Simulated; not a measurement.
# H_i (7-fold void) in MgB2C2 (Pnnm), charge +1, part 2 of 2

Aim: the structure, spin and electronic states of H_i (7-fold void) in MgB2C2 (Pnnm) with charge +1. The model is a cell of 60 host atoms with 1 H put in.

Plane-wave PAW DFT, PBEsol; relaxation and single points of a defect supercell at fixed charge in a uniform background.

So far. Step 2 (Relaxation, PBEsol): Among the atoms that came to bonding distance: C13–H61 1.15 Å (from 2.12).

## (3) Single point on the relaxed structure

Level of this step: plane-wave PAW DFT, PBEsol; single point of a charged defect supercell on the structure relaxed with PBEsol; PAW set soft_1.

This run also reports how far each state near the gap is spread.

File qp1.point/input.yaml:

```yaml
crystal:
  checkpoint: "../qp1.relax_smeared.run"
  host: checkpoint
total_charge: 1
basis:
  ecutwfc: 420
  xc_grid: 2
hamiltonian:
  xc: pbesol
  pseudopotentials: { kind: paw, paw: { folder: soft_1 }, xc_functional: pbe }
kpoints:
  mp_grid: { grid: [1, 1, 1] }
scf:
  occupations: { method: fermi_dirac, width: 0.01 }
  max_iter: 100
output:
  forces: true
  eigenvalues: true
  charged_corrections:
    epsilon: [10.49, 6.47, 9.36]
    static_epsilon: [15.97, 10.3, 13.23]
    defect_position: [0.769781, 0.184633, 0.167734]
  eigenstates: { localisation: true }
  populations: true
  band_densities: [{ bands: [v1, v1] }, { bands: [c1, c1] }]
  write_density: true
  write_potential: true
  volumetric_format: npy
checkpoint:
  read: "../qp1.relax_smeared.run"
  write: "../qp1.point.run"
  compress: false
  write_wavefunctions: false
  write_every: 100000
```

Launch:

```
> dft run input.yaml --threads 4 --pin off --max-ram 7536MiB --backend cpu --events-out ev --progress --plain --runs-dir out
```

Numbers of over 12 decimals in the logs are rounded to 6 here.

The program printed:

```text
[...]
crystal.checkpoint: the structure is that of <dir>, a `relax` run, at its step 15: its result, under pbesol at a charge of 1 e; 61 atoms read, 0 with a starting moment; crystal.structure_sha256 for this input is
[...]
Crystal: 61 atoms, lattice volume = 549.435 Å³
Basis set: ecut = 420 eV, 10723 PW (Γ), exchange–correlation on 120×120×120 points (8 copies of the dense FFT grid, shifted against one another)
Bands: 205, of which v1, the nominal top of the filled ones, is band 144 counted from 1 (143 counted from 0)
Symmetry: 1 space group operations
[...]
k-points: 1
[...]
SCF iter   1: F=—  HF=-32561.796028 eV  |F-HF|=—  |Δ(HF+E_count)|=         —  Δρ=1.13e-6  dr2=7.35e-9  ethr=8.07e-12  ⟨swp⟩=5.0  Hψ=492  notcnv=0
[...]
SCF iter   2: F=-32561.796028 eV  HF=-32561.796028 eV  |F-HF|=8.44e-10  |Δ(HF+E_count)|=  9.39e-10  Δρ=6.54e-7  dr2=2.48e-9  ethr=2.55e-12  ⟨swp⟩=7.0  Hψ=890  notcnv=0
SCF 1 converged in 2 iterations: F = -32561.796028 eV  dr2 = 2.48e-9
[...]
SCF converged after 2 iterations
Free energy (F): -32561.796028 eV
[...]
Internal energy: -32561.796028 eV  (E = F + TS)
E sigma→0 (E₀):  -32561.796028 eV
Fermi energy:    8.803876 eV
[...]
--- Forces (eV/Å), atoms counted from 1 ---
  atom   1  Mg    -0.00207183    -0.00006336     0.00012028
  atom   2  Mg     0.00101822    -0.00049210     0.00036767
  [... 3 atoms left out ...]
  atom   6  B     -0.00012166    -0.00548907    -0.00013306
  [... 3 atoms left out ...]
  atom  10  B     -0.00024243     0.00100850    -0.00070137
  [... 1 atom left out ...]
  atom  12  B      0.00043471    -0.00027527     0.00007913
  atom  13  C      0.00134865     0.00013312    -0.00164114
  [... 1 atom left out ...]
  atom  15  C      0.00150438     0.00041826    -0.00032884
  [... 2 atoms left out ...]
  atom  18  C      0.00103666     0.00214944    -0.00034796
  [... 11 atoms left out ...]
  atom  30  B     -0.00178741     0.00075064     0.00133379
  [... 1 atom left out ...]
  atom  32  B      0.00081325    -0.00226847     0.00012618
  [... 5 atoms left out ...]
  atom  38  C     -0.00003949     0.00402454     0.00037915
  [... 22 atoms left out ...]
  atom  61  H      0.00341512    -0.00204571     0.00167114
  max |Σ_I F_I| component: 3.02e-5 eV/Å
[...]
F Makov-Payne    = n/a  (the rows are of the electrons' constant alone; dft place-levels tells what screens the charge)
[...]
--- Band table (eV) ---
[...]
--- Löwdin populations: 61 sites ---
  site symbol       q [e]
     0     Mg      8.3221
     1     Mg      8.3138
  [... 3 atoms left out ...]
     5      B      3.1485
  [... 3 atoms left out ...]
     9      B      3.0979
  [... 1 atom left out ...]
    11      B      3.1652
    12      C      4.5901
  [... 1 atom left out ...]
    14      C      4.6160
  [... 2 atoms left out ...]
    17      C      4.5986
  [... 11 atoms left out ...]
    29      B      3.0981
  [... 1 atom left out ...]
    31      B      3.1651
  [... 5 atoms left out ...]
    37      C      4.5988
  [... 22 atoms left out ...]
    60      H      0.7857
  spilling = 0.004951 (of n_electrons = 288.000000)
--- Band densities, each state counted as filled ---
  window                                       electrons  max residual (eV)  cut levels
  bands: [v1, v1]                               2.000000             1.2e-9           0
  bands: [c1, c1]                               2.000000             1.2e-5           0
```

Elapsed: 2.6 s, on 4 threads of Arm Neoverse V1, shared host; peak memory 0.63 GiB.

From eigenstates.tsv, first k-point; energies on the run's zero. The participation number counts the atoms that a state is spread over, of 61; bands count from 0.

| spin | band | energy (eV) | occupation | participation | largest share on | share |
| --- | --- | --- | --- | --- | --- | --- |
| both | 138 | 7.012 | 2.00 | 27.3 | C15 | 0.10 |
| both | 139 | 7.055 | 2.00 | 34.8 | C57 | 0.07 |
| both | 140 | 7.060 | 2.00 | 28.3 | C35 | 0.06 |
| both | 141 | 7.589 | 2.00 | 27.5 | C60 | 0.06 |
| both | 142 | 7.735 | 2.00 | 27.3 | C35 | 0.05 |
| both | 143 | 8.126 | 2.00 | 44.7 | C57 | 0.03 |
| both | 144 | 9.482 | 0.00 | 28.2 | B7 | 0.10 |
| both | 145 | 9.587 | 0.00 | 34.1 | B48 | 0.04 |
| both | 146 | 9.990 | 0.00 | 55.3 | B8 | 0.03 |
| both | 147 | 10.320 | 0.00 | 27.0 | B50 | 0.10 |
| both | 148 | 10.598 | 0.00 | 31.8 | B11 | 0.05 |

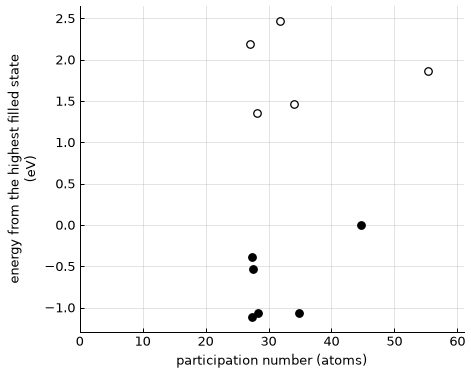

States next to the filling edge at the first k-point: energy against spread. Filled marks are occupied, open marks empty.

Under PBEsol at the zone centre alone, the highest filled state is spread over 45 of 61 atoms, and the lowest empty one, 1.36 eV above it, is spread over 28 of 61 atoms.

Valence electrons by atom (Löwdin), nearest atoms first, with the excess over far atoms of the same element, which can also hold differences between inequivalent host sites (the log counts sites from 0):

| atom | distance from the centre (Å) | electrons | excess |
| --- | --- | --- | --- |
| H61 | 0.82 | 0.786 | - |
| C13 | 1.95 | 4.590 | -0.016 |
| B6 | 2.10 | 3.148 | 0.001 |
| C15 | 2.12 | 4.616 | 0.010 |
| B32 | 2.13 | 3.165 | 0.017 |
| B12 | 2.15 | 3.165 | 0.017 |
| C38 | 2.25 | 4.599 | -0.007 |
| C18 | 2.26 | 4.599 | -0.007 |

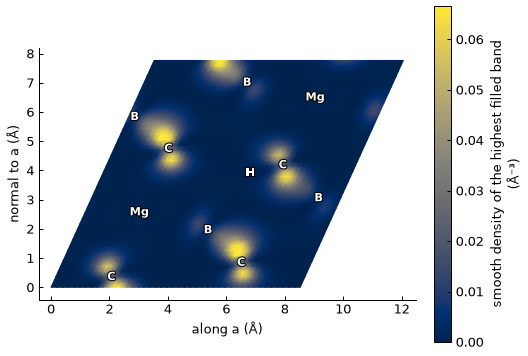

Smooth density of the highest filled band in the ab plane at fractional z = 0.168, through the centre, with atoms of Mg and B and C and H within 0.45 Å of it.

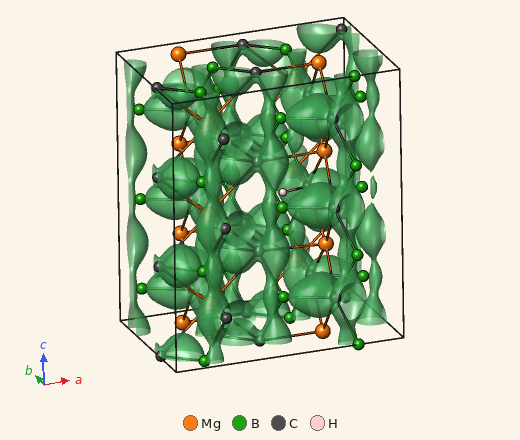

Surface of smooth density of the highest filled band = 0.0084 Å⁻³, which holds about 70 % of the integral of its size.

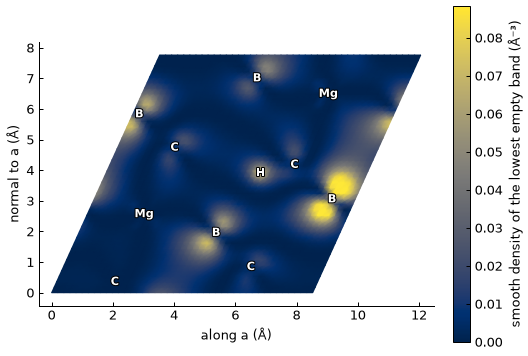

Smooth density of the lowest empty band in the ab plane at fractional z = 0.168, through the centre, with atoms of Mg and B and C and H within 0.45 Å of it.

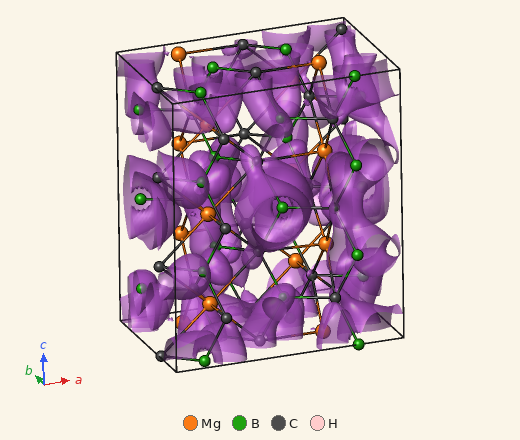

Surface of smooth density of the lowest empty band = 0.0051 Å⁻³, which holds about 70 % of the integral of its size.

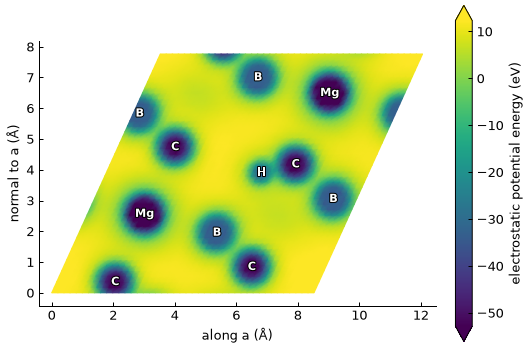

Electrostatic potential energy in the ab plane at fractional z = 0.168, through the centre, with atoms of Mg and B and C and H within 0.45 Å of it. With pseudopotentials it is smooth inside the atoms' cores, unlike the true potential.

From the caveats of place-levels on the PBEsol run of this state at the zone centre alone, each cut to its opening words:

- charge +1: it parts from the run at its places by a charge that spreads by about 3 Å along one vector (1.4 Å or more is wide), by its potential at epsilon [10.49, 6.47, [...]
- charge +1: its only k-point is the zone centre, where a defect's energies can be off by tenths of an eV or more
- charge +1: its displacements don't fall off away from the defect: farther atoms stand 0.026 Å off the host's places

## (4) Outcome

| Item | Value |
| --- | --- |
| charge | +1 |
| total moment | none, the run has no spin polarisation |
| energy gained in the first finished relaxation of this state as set up | 3.76 eV, from the start as set up |
| largest displacement from the places given at the start | 0.83 Å |
| neighbours of H61 | C 1.15, B 1.98, B 1.98, Mg 2.12, Mg 2.12, B 2.43 Å |
| highest filled state at the first k-point | spread over 45 of 61 atoms |
| lowest empty state at the first k-point | 1.36 eV above it, spread over 28 of 61 atoms |

**Reading.** At charge +1 the cell relaxes by 3.76 eV from its start (a figure that depends in part on that start) in its first finished relaxation; after the last one (PBEsol) atoms stand up to 0.83 Å from the places given at the start; at the first k-point the highest filled state is spread over 45 of 61 atoms and the lowest empty one lies 1.36 eV above it. place-levels (PBEsol) holds charge +1 at 0 μB, and puts (+1/−1) at 0.34 eV above the valence top, with a gap of 1.25 eV. The energy fell by 3.760 eV from the randomly displaced start; against the sites as typed, H61 ends farthest off, by 0.83 Å, once the mean shift is taken out. H61 ends 0.82 Å from where it was put, so the defect's name tells the start alone. Against a neutral run at the same places, place-levels reads the difference in charge as wide (2.97 Å where it is widest against the cell, wide from 1.44 Å); the carrier so read can be that of either run. Keep in mind: sampling at the zone centre alone can move energies of charged and open-shell states by tenths of an eV or more in cells of this size; the images are only 8.3 Å apart; PBEsol makes the gap too small and tends to spread out bound carriers.

[Logs are printed without paths, hosts, clocks, repeated set-up lines and the standing remarks that a program may print on its own settings, such as how far it seeks lower states.]

[Hosts, paths, dates, database ids (printed as entryN), source tags and the programs' standing remarks are cut or masked in the printed files.]

[A defect's name tells the site on which it was built; relaxed atoms can leave that site.]

[For some hosts the program warned that the k-mesh of the response run may be too coarse for force constants and the static dielectric constant; such warnings are not shown here.]
